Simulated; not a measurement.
# BaS: Seebeck coefficient of holes by LDA and PBE

BaS in the cubic space group Fm3̄m, with a = 6.388 Å. The same cell, computed in Quantum ESPRESSO with LDA and PBE; rigid bands, constant relaxation time.

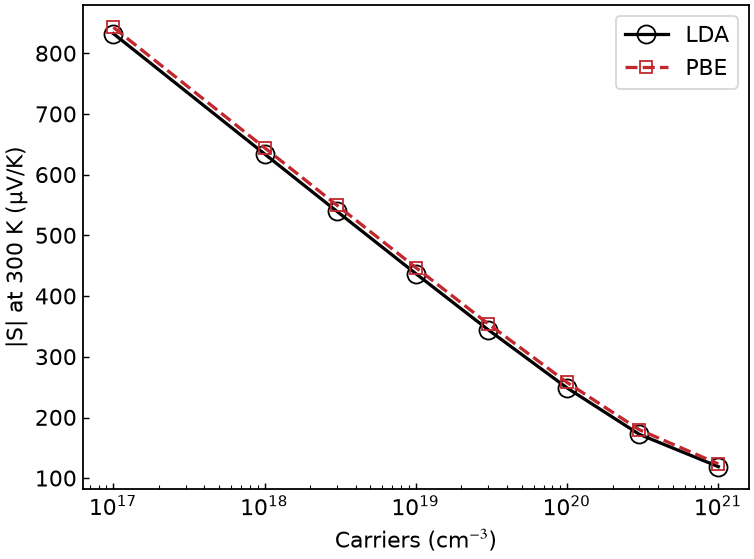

```
functional  gap (eV)  |S| at 10²⁰ cm⁻³ (µV/K)
       LDA      1.95                      249
       PBE      2.15                      258
```

The gap ranges from 1.95 to 2.15 eV, but |S| of holes at 10²⁰ cm⁻³ differs by only 9 µV/K: with one kind of carrier S depends on the shape of its own band edge, not on the gap.

Measured cost of this study's runs, whether or not they are used above (Quantum ESPRESSO's pw.x, BaS, 2 atoms, cutoff 57 Ry), all on 4 MPI ranks of Intel Xeon Platinum 8259CL at 2.50GHz (Skylake/Cascade Lake), shared host:

| run | level | k-mesh | dense mesh | wall time |
| --- | --- | --- | --- | --- |
| SCF | LDA | 8×8×8 | – | 15 s |
| states at fixed density | LDA | 16×16×16 | 16×16×16 | 46 s |
| bands at fixed density | LDA | – | – | 68 s |
| SCF | PBE | 8×8×8 | – | 16 s |
| states at fixed density | PBE | 16×16×16 | 16×16×16 | 57 s |
| bands at fixed density | PBE | – | – | 74 s |

Each time is that of one step. Some steps read the files of earlier runs, which need not all be listed here.

[This study's Quantum ESPRESSO runs used version 7.5.]
